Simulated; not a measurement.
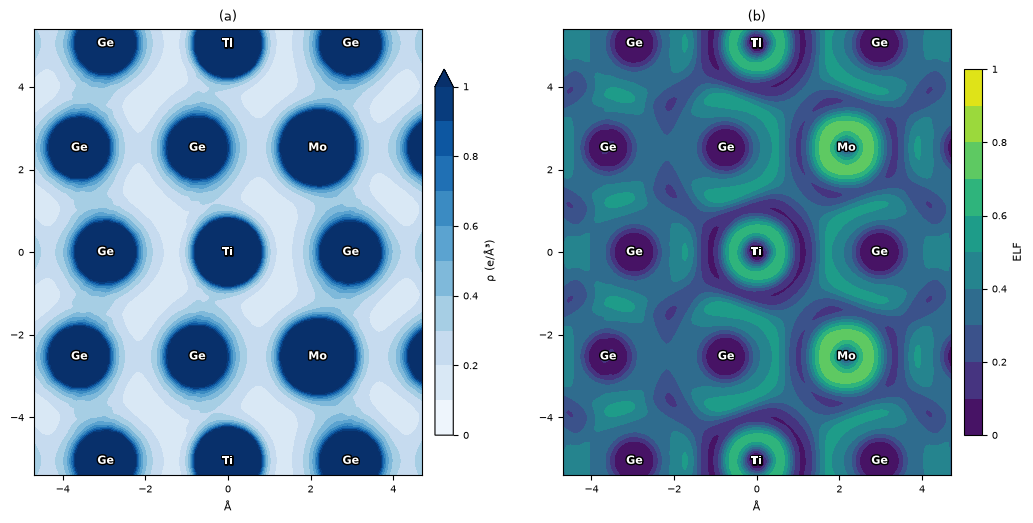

The picture shows: TiGe$_{4}$Mo. (a) valence electron density; (b) electron localisation function on the (101̄) plane of the conventional cell.

Space group F222; a structure generated by program, which may or may not match a known phase; computed pressure about −5 GPa in this cell; computed without spin polarisation.

The calculation used DFT PBEsol, scalar-relativistic, plane waves, PAW.

```
CELL_PARAMETERS angstrom
4.94819 0.00000 0.00000
0.00000 8.70050 0.00000
0.00000 0.00000 8.81089
ATOMIC_POSITIONS crystal
Ti 0.50000 0.00000 0.00000
Ti 0.00000 0.50000 0.00000
Ti 0.00000 0.00000 0.50000
Ti 0.50000 0.50000 0.50000
Ge 0.25000 0.08585 0.25000
Ge 0.75000 0.58585 0.25000
Ge 0.75000 0.08585 0.75000
Ge 0.25000 0.58585 0.75000
Ge 0.00000 0.15901 0.00000
Ge 0.50000 0.65901 0.00000
Ge 0.50000 0.15901 0.50000
Ge 0.00000 0.65901 0.50000
Ge 0.50000 0.34099 0.00000
Ge 0.00000 0.84099 0.00000
Ge 0.00000 0.34099 0.50000
Ge 0.50000 0.84099 0.50000
Ge 0.25000 0.41415 0.25000
Ge 0.75000 0.91415 0.25000
Ge 0.75000 0.41415 0.75000
Ge 0.25000 0.91415 0.75000
Mo 0.75000 0.25000 0.25000
Mo 0.25000 0.75000 0.25000
Mo 0.25000 0.25000 0.75000
Mo 0.75000 0.75000 0.75000
```

Describe what can be read from this map.

Atoms in the plane: Ti, Ge and Mo.
Ge–Ge (2.61 Å): ρ at the midpoint is about 0.36 e/Å³; the ELF reaches about 0.55 near the midpoint.
Ti–Ge (2.63 Å): ρ is about 0.3 e/Å³ halfway; the ELF is about 0.40 at the midpoint.
Ge–Mo (2.65 Å): the density is about 0.38 e/Å³ at the midpoint; the ELF is about 0.40 at the midpoint.
Ge–Ge (2.86 Å): the density is about 0.22 e/Å³ at the midpoint; the ELF is about 0.30 at the midpoint.
Between the atoms the lowest density in this plane is 0.14 e/Å³.
The features right at Ti and Mo lie inside the PAW spheres, where the map follows smoothed inner orbitals and isn't to be read closely.

Cost: the PBEsol single point behind this (6 atoms in its input) took 10 min of wall time on one thread of AMD EPYC (Zen 3), with a peak memory of 1.2 GiB. The command was `dft run input.yaml --threads 1 --pin off --max-ram 2560MiB --backend cpu --events-out ev --progress --plain --runs-dir out`. The host was shared, so the time is rough. The program was a development build.
